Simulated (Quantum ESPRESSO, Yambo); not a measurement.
# Quasiparticle gap of RbBr (Fm-3m) in Yambo, part 2 of 2

Aim: the G0W0 gap of RbBr (Fm-3m) on PBE, step by step.

Quantum ESPRESSO 7.5 and Yambo 5.3.0; PBE and many-body steps on it, plane waves. Known limits of the many-body steps: not at the basis limit; no spin-orbit coupling.

So far. Step 2 (Ground state): The gap is direct, at Γ. Step 3 (Bands along the symmetry lines): The gap is 4.364 eV, as in the run before at this level.

The database entry behind the starting cell differs from later determinations by our own check (about 0.5 % short), so it need not match the best structure at ambient conditions.

## Step 4: Empty states on the mesh, 4×4×4 mesh, 348 bands

Level of this step: DFT, PBE, plane waves, norm-conserving pseudopotentials (Quantum ESPRESSO).

The sums over transitions need many empty states on a uniform mesh; this step solves for them.

pw.in reads:

```
&control
  calculation = 'nscf'
  prefix = 'x'
  outdir = 'o'
  pseudo_dir = 'pseudo'
/
&system
  ibrav = 0
  nat = 2
  ntyp = 2
  ecutwfc = 76.0
  nbnd = 348
  force_symmorphic = .true.
/
&electrons
  conv_thr = 1e-9
  electron_maxstep = 80
  diago_full_acc = .true.
  diago_thr_init = 5e-6
/
ATOMIC_SPECIES
  Rb 85.468 Rb.upf
  Br 79.904 Br.upf
CELL_PARAMETERS angstrom
  0.0000000000 3.4270000000 3.4270000000
  3.4270000000 0.0000000000 3.4270000000
  3.4270000000 3.4270000000 -0.0000000000
ATOMIC_POSITIONS crystal
  Rb 0.0000000000 0.0000000000 0.0000000000
  Br 0.5000000000 0.5000000000 0.5000000000
K_POINTS automatic
  4 4 4 0 0 0
```

Launch:

```sh
OMP_NUM_THREADS=1 mpirun -n 4 pw.x -nk 4 -in pw.in > pw.out
```

The log of the run:

```text
[banner, memory and clock lines left out]
Program PWSCF v.7.5 starts

     Atomic positions and unit cell read from directory:
     o/x.save/

     Message from routine setup:
     using ibrav=0 with symmetry is DISCOURAGED, use correct ibrav instead

     G-vector sticks info

     bravais-lattice index     =            0
     lattice parameter (alat)  =       9.1586  a.u.
     unit-cell volume          =     543.2114 (a.u.)^3
     number of atoms/cell      =            2
     number of atomic types    =            2
     number of electrons       =        26.00
     number of Kohn-Sham states=          348
     kinetic-energy cutoff     =      76.0000  Ry
     charge density cutoff     =     304.0000  Ry
     Exchange-correlation= PBE
                           (   1   4   3   4   0   0   0)

     celldm(1)=   9.158576  celldm(2)=   0.000000  celldm(3)=   0.000000
     celldm(4)=   0.000000  celldm(5)=   0.000000  celldm(6)=   0.000000

     crystal axes: (cart. coord. in units of alat)
               a(1) = (   0.000000   0.707107   0.707107 )
               a(2) = (   0.707107   0.000000   0.707107 )
               a(3) = (   0.707107   0.707107  -0.000000 )

     reciprocal axes: (cart. coord. in units 2 pi/alat)
               b(1) = ( -0.707107  0.707107  0.707107 )
               b(2) = (  0.707107 -0.707107  0.707107 )
               b(3) = (  0.707107  0.707107 -0.707107 )
     Pseudo is Norm-conserving + core correction, Zval =  9.0
     Generated using ONCVPSP code by D. R. Hamann
     Using radial grid of 2308 points,  6 beta functions with:
     Pseudo is Norm-conserving + core correction, Zval = 17.0
     Generated using ONCVPSP code by D. R. Hamann
     Using radial grid of 1098 points,  6 beta functions with:
     Rb                9.00    85.46800     Rb( 1.00)
     Br               17.00    79.90400     Br( 1.00)

     48 Sym. Ops., with inversion, found

   Cartesian axes

     site n.     atom                  positions (alat units)
         1        Rb     tau(   1) = (   0.0000000   0.0000000   0.0000000  )
         2        Br     tau(   2) = (   0.7071068   0.7071068   0.7071068  )

     number of k points=     8
                       cart. coord. in units 2pi/alat
        k(    1) = (   0.0000000   0.0000000   0.0000000), wk =   0.0312500
        k(    2) = (   0.1767767   0.1767767  -0.1767767), wk =   0.2500000
        k(    3) = (  -0.3535534  -0.3535534   0.3535534), wk =   0.1250000
[...]
k(    7) = (  -0.7071068   0.0000000   0.0000000), wk =   0.0937500
        k(    8) = (  -0.7071068   0.3535534   0.0000000), wk =   0.1875000

     Dense  grid:    48671 G-vectors     FFT dimensions: (  54,  54,  54)

     The potential is recalculated from file :
     o/x.save/charge-density

     Starting wfcs are   14 randomized atomic wfcs +  334 random wfcs

     Band Structure Calculation

     End of band structure calculation

          k = 0.0000 0.0000 0.0000 (  5985 PWs)   bands (ev):

   -55.9826 -55.9826 -55.9807 -55.9807 -55.9807 -22.2901 -10.0526  -6.3615
    -6.3615  -6.3615   2.1322   2.1322   2.1322   6.4965   9.4189   9.4189
     9.4189  10.3081  10.3081  13.1143  17.9700  17.9700  17.9700  18.2752
[...]
[... 32 further rows ...]
[...]
149.4056 151.2175 151.2175 151.2175

          k = 0.1768 0.1768-0.1768 (  6072 PWs)   bands (ev):

[...]
[... 32 further rows ...]
[...]
148.6003 148.8121 148.8326 149.0493

          k =-0.3536-0.3536 0.3536 (  6116 PWs)   bands (ev):

[...]
46.1279  46.1888  46.2049  49.0310  49.9487  51.7198  51.7198  52.7416
     [... 32 further rows ...]
   144.1007 144.9955 146.6055 146.6055 146.9085 147.6932 147.6932 148.0930
   148.3665 148.3665 148.3797 148.3797

          k = 0.3536 0.0000 0.0000 (  6102 PWs)   bands (ev):

     [... further k-points ...]

     highest occupied, lowest unoccupied level (ev):     2.1322    6.4965

     XML data file, pseudopotentials, collected wavefunctions
```

Run time: 68 s. Hardware: 4 MPI ranks of Arm Neoverse V1, shared host; peak memory 0.95 GiB.

Numbers from this step:

```
gap                                                           : 4.364 eV
k of the valence top                                          : 0, 0, 0
k of the conduction bottom                                    : 0, 0, 0
least direct gap                                              : 4.364 eV
k points computed                                             : 8
lowest point of the top converged band, above the valence top : 146.0202 eV
```

On this mesh the gap is 4.364 eV.

## Step 5: Conversion and set-up

This step: Yambo 5.3.0; conversion and set-up on PBE, plane waves, norm-conserving pseudopotentials.

The states are converted to the many-body program's format and the q mesh is built.

Launch:

```sh
(cd o/x.save; p2y > p2y.log; mv SAVE ../..); yambo > setup.log
```

The log of the run:

```text
 Yambo, version 5.3.0

 [02] CORE Variables Setup
 =========================

  [02.01] Unit cells
  ==================

  Cell kind             :  FCC
  Atoms in the cell     :  Rb  Br
  number of Rb atoms    :  1
  number of Br atoms    :  1

  List of atomic masses
  Mass of Rb    :  85.46800
  Mass of Br    :  79.90400

  List of atomic coordinates    : [cc]
  Rb1       :  0.000000  0.000000  0.000000  order 1
  Br1       :  6.476091  6.476091  6.476091  order 2

  Alat factors          :  6.476091  6.476091  6.476091 [a.u.]
  Direct lattice volume :  543.2114 [a.u.]
  Direct lattice vectors:  A[ 1 ]  A[ 2 ]  A[ 3 ]
   A[ 1 ]:  0.000000  1.000000  1.000000  [iru]
   0.000000  6.476091  6.476091  [cc]
   A[ 2 ]:  1.000000  0.000000  1.000000  [iru]
   6.476091  0.000000  6.476091  [cc]
   A[ 3 ]:  1.000000  1.000000 -0.000000  [iru]
   6.476091  6.476091 -0.000000  [cc]

  Recip. lattice volume :  0.456637 [a.u.]
  Recip. lattice vectors:  B[ 1 ]  B[ 2 ]  B[ 3 ]
   B[ 1 ]: -0.500000  0.500000  0.500000  [iku]
  -0.485106  0.485106  0.485106  [cc]
   B[ 2 ]:  0.500000 -0.500000  0.500000  [iku]
   0.485106 -0.485106  0.485106  [cc]
   B[ 3 ]:  0.500000  0.500000 -0.500000  [iku]
   0.485106  0.485106 -0.485106  [cc]

  [02.02] Symmetries
  ==================

  Inversion symmetry    : yes
  Spatial inversion     : yes
  Inversion index       :  25
  K-space Time-reversal : no
  Magnetic symmetries   : no
  Group table correct   : yes
  Symmetries units      :  [cc]

   [S  1]:   1.0000      0.27213E-16  0.27213E-16  0.27213E-16   1.0000     -0.27213E-16 -0.27213E-16 -0.27213E-16   1.0000
   [S  2]:  -1.0000     -0.27213E-16  0.27213E-16 -0.27213E-16  -1.0000     -0.27213E-16  0.27213E-16  0.27213E-16   1.0000
   [S  3]:  -1.0000      0.27213E-16 -0.27213E-16 -0.27213E-16   1.0000      0.27213E-16  0.27213E-16 -0.27213E-16  -1.0000
[...]
[... 36 further rows ...]
   [S 47]:  0.27213E-16   1.0000     -0.27213E-16 -0.27213E-16  0.27213E-16  -1.0000       1.0000     -0.27213E-16  0.27213E-16
   [S 48]:  0.27213E-16  -1.0000      0.27213E-16 -0.27213E-16 -0.27213E-16   1.0000       1.0000      0.27213E-16 -0.27213E-16

  [02.03] Reciprocal space
  ========================

  nG shells         :   433
  nG charge         :   48671
  nG WFs            :   7290
  nC WFs            :   6116
  G-vecs. in first 43 shells:  [ Number ]
     1    9   15   27   51   59   65   89  113
    137   169   181   229   259   283   307   331   339
    387   411   459   531   537   561   609   645   701
[...]
1139  1211  1243  1291  1363  1411  1459
  ...
  Shell energy in first 43 shells:  [ mHa ]
[...]
6000.87      6118.53      6589.19      6942.18      7530.50      7883.49      8001.16      8471.81      8824.80
[...]
K/Q-points units:
  rlu = crystal or reduced units; cc = cartesian coordinates; iku = interal k-units

  K [1]          [rlu]:  0.000000  0.000000  0.000000
         WF components:   5985
  K [2]          [rlu]: -0.81030E-17 -0.81030E-17  0.25000
         WF components:   6072
  K [3]          [rlu]:  0.16206E-16  0.16206E-16 -0.50000
         WF components:   6116
  K [4]          [rlu]:  0.32852E-17  0.25000      0.25000
         WF components:   6102
  K [5]          [rlu]:  0.23457E-16  0.25000     -0.50000
         WF components:   6070
  [... 2 further k-points ...]
  K [8]          [rlu]:  0.250000 -0.500000 -0.250000
         WF components:   6032

  [02.05] Energies & Occupations
  ==============================

  [X] === General ===
  [X] Electronic Temperature                        :  0.000000  0.000000 [eV K]
  [X] Bosonic    Temperature                        :  0.000000  0.000000 [eV K]
  [X] Finite Temperature mode                       : no
  [X] El. density                                   :  0.32300E+24 [cm-3]
  [X] Fermi Level                                   :  2.132238 [eV]

  [X] === Gaps and Widths ===
  [X] Conduction Band Min                           :  4.364251 [eV]
  [X] Valence Band Max                              :  0.000000 [eV]
  [X] Filled Bands                                  :  13
  [X] Empty Bands                                   :    14   348
  [X] Direct Gap                                    :  4.364251 [eV]
  [X] Direct Gap localized at k                     :  1
  [X] Indirect Gap                                  :  4.364251 [eV]
  [X] Indirect Gap between kpts                     :  1  1
  [X] Last valence band width                       :  0.354275 [eV]
  [X] 1st conduction band width                     :  2.722711 [eV]

  E @ K [1]:  [eV]
  -58.11487 -58.11487 -58.11291 -58.11291 -58.11291 -24.42232 -12.18480  -8.49377
   -8.4938      -8.4938     -0.21102E-11 -0.18376E-11   0.0000       4.3643       7.2866       7.2866
    7.28663   8.17591   8.17591  10.98203  15.83781  15.83781  15.83781  16.14291
[...]
occ @ K [1]
[...]
E @ K [2]:  [eV]
[...]
occ @ K [2]
[...]
E @ K [3]:  [eV]
[...]
occ @ K [3]
[...]
E @ K [4]:  [eV]
[...]
occ @ K [4]
[...]
E @ K [5]:  [eV]
[...]
occ @ K [5]
[...]
[... 2 further k-points ...]
  E @ K [8]:  [eV]
[...]
occ @ K [8]
[...]
0.000000  0.000000  0.000000  0.000000  0.000000  0.000000  0.000000  0.000000
   0.000000  0.000000  0.000000  0.000000  0.000000  0.000000  0.000000  0.000000

 [03] Transferred momenta grid and indexing
 ==========================================

 IBZ Q-points                                      :   8
 BZ  Q-points                                      :   64

 K/Q-points units:
 rlu = crystal or reduced units; cc = cartesian coordinates; iku = interal k-units

 Q [1]          [rlu]:  0.000000  0.000000  0.000000
 Q [2]          [rlu]:  0.20505E-16 -0.72508E-17  0.25000
 Q [3]          [rlu]: -0.41010E-16  0.14502E-16 -0.50000
[...]
Q [7]          [rlu]: -0.63786E-16 -0.50000     -0.50000
 Q [8]          [rlu]:  0.250000 -0.500000 -0.250000

  [03.01] X indexes
  =================

   [03.01.01] Sigma indexes
   ========================

 [06] Game Over & Game summary
```

## Step 6: Screening and self-energy, 4×4×4 mesh, 348 bands, screening to 210.9 eV

Now the one-shot GW correction: screening in the RPA, then the self-energy of the levels asked for.

This step: G0W0 on PBE, plane waves, norm-conserving pseudopotentials.

gw1.in reads:

```
HF_and_locXC
gw0
dyson
ppa
em1d
rim_cut
RandQpts= 1000000
RandGvec= 1 RL
EXXRLvcs= 76 Ry
VXCRLvcs= 304 Ry
Chimod= "HARTREE"
% BndsRnXp
 1 | 348 |
%
NGsBlkXp= 15.5 Ry
% LongDrXp
 1 | 1 | 1 |
%
% GbndRnge
 1 | 348 |
%
DysSolver= "n"
ExtendOut
PPAPntXp= 27.21138 eV
% QPkrange
 1 | 1 | 12 | 15 |
%
```

Launch:

```sh
OMP_NUM_THREADS=1 mpirun -n 4 yambo -F gw1.in -J gw1 -C gw1 > gw1.log
```

The log of the run:

```text
 Yambo, version 5.3.0

 [02] CORE Variables Setup
 =========================

  [... cell, symmetries and grids as in the set-up ...]

  [02.05] Energies & Occupations
  ==============================

  [X] === General ===
  [X] Electronic Temperature                        :  0.000000  0.000000 [eV K]
  [X] Bosonic    Temperature                        :  0.000000  0.000000 [eV K]
  [X] Finite Temperature mode                       : no
  [X] El. density                                   :  0.32300E+24 [cm-3]
  [X] Fermi Level                                   :  2.132238 [eV]

  [X] === Gaps and Widths ===
  [X] Conduction Band Min                           :  4.364251 [eV]
  [X] Valence Band Max                              :  0.000000 [eV]
  [X] Filled Bands                                  :  13
  [X] Empty Bands                                   :    14   348
  [X] Direct Gap                                    :  4.364251 [eV]
  [X] Direct Gap localized at k                     :  1
  [X] Indirect Gap                                  :  4.364251 [eV]
  [X] Indirect Gap between kpts                     :  1  1
  [X] Last valence band width                       :  0.354275 [eV]
  [X] 1st conduction band width                     :  2.722711 [eV]

 [03] Transferred momenta grid and indexing
 ==========================================

 IBZ Q-points                                      :   8
 BZ  Q-points                                      :   64

 K/Q-points units:
 rlu = crystal or reduced units; cc = cartesian coordinates; iku = interal k-units

 Q [1]          [rlu]:  0.000000  0.000000  0.000000
 Q [2]          [rlu]:  0.20505E-16 -0.72508E-17  0.25000
 Q [3]          [rlu]: -0.41010E-16  0.14502E-16 -0.50000
 Q [4]          [rlu]:  0.31893E-16  0.25000      0.25000
 Q [5]          [rlu]:  0.34809E-16  0.25000      0.50000
 Q [6]          [rlu]:  0.99473E-16  0.25000     -0.25000
 Q [7]          [rlu]: -0.63786E-16 -0.50000     -0.50000
 Q [8]          [rlu]:  0.250000 -0.500000 -0.250000

 [04] Coloumb potential Random Integration (RIM)
 ===============================================

  [04.01] RIM initialization
  ==========================

  * Diagonal components only detected *

  8 x (sBL volume)        :  0.057080 [a.u.]
  sBZ random points       :  1000000
  Points outside the sBZ  :   7968281
  RL volume               :  0.456637 [a.u.]
  Integrated volume       :  0.458454 [a.u.]

  [04.02] RIM integrals
  =====================

  Gamma point sphere radius             :  0.069841 [a.u.]
  Points outside the sphere             :   800476
  [Int_sBZ(q=0) 1/q^2]*(Vol_sBZ)^(-1/3) =:  7.776341
                                 should be <:  7.795600

  Summary of Coulomb integrals for non-metallic bands |Q|[au] RIM/Bare

  Q [1] 0.100000E-4 0.997530 * Q [2] 0.210057 1.069186
  Q [4] 0.242553 1.068537 * Q [6] 0.343022 1.029949
  Q [5] 0.402229 1.023412 * Q [3] 0.420114 1.020404
  Q [7] 0.485106 1.016961 * Q [8] 0.542365 1.013888

 [05] Dipoles
 ============

  [05.01] Setup: observables and procedures
  =========================================

 [06] Dynamic Dielectric Matrix (PPA)
 ====================================

 [WR./gw1//ndb.pp]---------------------------------------------------------------
  Brillouin Zone Q/K grids (IBZ/BZ)                :    8   64    8   64
  RL vectors                                       :   7343 [WF]
  Coulomb cutoff potential                         : none
  Electronic Temperature                           :  0.000000 [K]
  Bosonic    Temperature                           :  0.000000 [K]
  PPA    diel. fun.  energies                      : Perdew, Burke & Ernzerhof(X)+Perdew, Burke & Ernzerhof(C)
  wavefunctions                                    : Perdew, Burke & Ernzerhof(X)+Perdew, Burke & Ernzerhof(C)
  Global Gauge                                     : length
  X matrix size                                    :   609
  X band range                                     :     1   348
  X e/h energy range                               : -1.000000 -1.000000 [eV]
  X Time ordering                                  : R
  X Hxc Kernel                                     : HARTREE
  X Drude frequency                                :  0.000000  0.000000
  X poles                                          :  100.0000 [o/o]
  RL vectors in the sum                            :   7343
  [r,Vnl] included                                 : yes
  Field direction                                  :  0.577350E-5  0.577350E-5  0.577350E-5
  BZ energy Double Grid                            : no
  BZ energy DbGd points                            : 0
  BZ Q point size factor                           : -1.000000
  X Optical Averaged directions                    : none

 [07] Local Exchange-Correlation + Non-Local Fock
 ================================================

 [VXC] Plane waves :   48671
 [EXS] Plane waves :   6081

 QP @ state[ 1 ] K range:  1  1
 QP @ state[ 1 ] b range:  12  15

 [xc] Functional : Perdew, Burke & Ernzerhof(X)+Perdew, Burke & Ernzerhof(C)
 [xc] LIBXC used to calculate xc functional
  PP Number of Atomic Species                      :  2
  NLCC RL compoments                               :   48671
  PP Number of Atomic Species                      :  2
  NLCC RL compoments                               :   48671

 [xc] E_xc :  -16.27496 [Ha]
      E_xc :  -32.54992 [Ry]

  Local XC kind (lXC) : Perdew, Burke & Ernzerhof(X)+Perdew, Burke & Ernzerhof(C)
  Non-Local XC kind (nlXC) : Hartree-Fock

  Corrections @ K [1] :  [eV]
 <12|nlXC|12> = -19.41607  0.29846E-17 <12|lXC|12> = -14.22687 -0.62046E-21
 <13|nlXC|13> = -19.41604  0.25755E-17 <13|lXC|13> = -14.22687 -0.15341E-15
 <14|nlXC|14> = -3.641018  0.17070E-17 <14|lXC|14> = -6.942251 -0.18883E-15
 <15|nlXC|15> = -3.253735  0.84129E-18 <15|lXC|15> = -7.444604  0.59760E-20

 [08] Dyson equation: Newton solver
 ==================================

  [08.01] G0W0 (W PPA)
  ====================

  [  GW  ] Bands range     :     1   348
  [GW/PPA] G damping       :  0.100000 [eV]

  QP @ state[ 1 ] K range:  1  1
  QP @ state[ 1 ] b range:  12  15

   Sc/G bands                                       :     1   348
   Sc/G damping                                     :  0.100000 ev
   Sc bands terminator                              : no
   Sx RL components                                 :   6081

   QP @ state[ 1 ] K range                          :  1  1
   QP @ state[ 1 ] b range                          :  12  15
   GF energies kind                                 : Perdew, Burke & Ernzerhof(X)+Perdew, Burke & Ernzerhof(C)
   GF WF`s kind                                     : Perdew, Burke & Ernzerhof(X)+Perdew, Burke & Ernzerhof(C)
   Xs energies kind                                 : Perdew, Burke & Ernzerhof(X)+Perdew, Burke & Ernzerhof(C)
   Xs WF`s kind                                     : Perdew, Burke & Ernzerhof(X)+Perdew, Burke & Ernzerhof(C)

 [11] Game Over & Game summary
```

This step gave:

| Item | Value |
| --- | --- |
| G0W0 gap on the points computed | 7.637 eV |
| starting gap on the mesh | 4.364 eV |
| k of the valence top | 0, 0, 0 |
| k of the conduction bottom | 0, 0, 0 |
| least direct G0W0 gap on the computed points | 7.637 eV |
| Z at the valence top | 0.8258 |
| Z at the conduction bottom | 0.8763 |

The gap on the mesh goes from 4.36 eV to 7.64 eV, a correction of +3.27 eV.

Limits: finite bands, cutoff and mesh; no spin-orbit coupling. v1 is the top filled band, c1 the lowest empty one. Levels before and after the correction, in eV, zero at the valence-band top of each column:

```
           conduction bottom  valence top
Kohn-Sham               4.36         0.00
     G0W0               7.64         0.00
```

```
             level  energy (eV)
Kohn-Sham  Γ v2-v1        0.000
Kohn-Sham     Γ c1        4.364
Kohn-Sham     Γ c2        7.287
     G0W0  Γ v2-v1        0.000
     G0W0     Γ c1        7.637
     G0W0     Γ c2       11.177
```

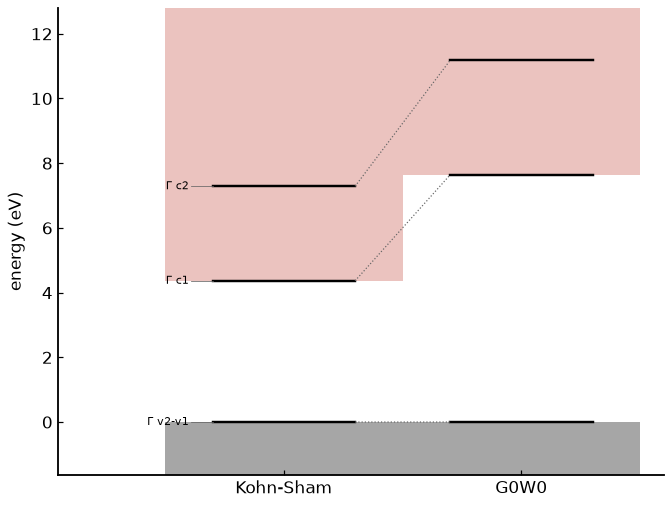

Levels before and after the correction. Shaded: valence and conduction bands.

## Step 7: Where the time went

Times are wall times on the hardware named with each run, good to a factor of about two.

```
                          step    time  memory (GiB)
                  ground state    13 s          0.32
bands along the symmetry lines    13 s          0.27
      empty states on the mesh    68 s          0.95
```

## Step 8: Summary of results

- PBE gap: 4.36 eV, direct
- G0W0 gap on the mesh: 7.64 eV
- GW settings: 4×4×4 mesh, 348 bands, screening to 210.9 eV, Godby-Needs plasmon pole
- known limits: not at the basis limit; no spin-orbit coupling

In words: G0W0 moves the gap on the mesh from 4.36 eV to 7.64 eV (+3.27 eV), with Z of 0.83 and 0.88 at the edges. Only 1 of the mesh's irreducible points was corrected, so a valley elsewhere could overtake. The dearest step here is «screening and self-energy». Bands and cutoff are finite, so the gap is not at the basis limit. The miss can reach some tenths of an eV and take either sign; the mesh is an error of its own. In the G0W0 run levels were corrected at 1 k point alone, so a gap called «on the mesh» is the least over those, and an edge elsewhere would be missed. The many-body steps are scalar-relativistic: spin-orbit coupling is not in them.

[Paths, hosts, dates, memory and timing lines, banners, echoed tables and standing remarks are left out of the program output.]

[Logs are printed without paths, hosts, clocks, repeated set-up lines and the standing remarks that a program may print on its own settings, such as how far it seeks lower states.]

[Runs of the session that timed out or met a known fault of the program may be left out.]

[Hosts, paths, dates, database ids (printed as entryN), source tags and the programs' standing remarks are cut or masked in the printed files.]
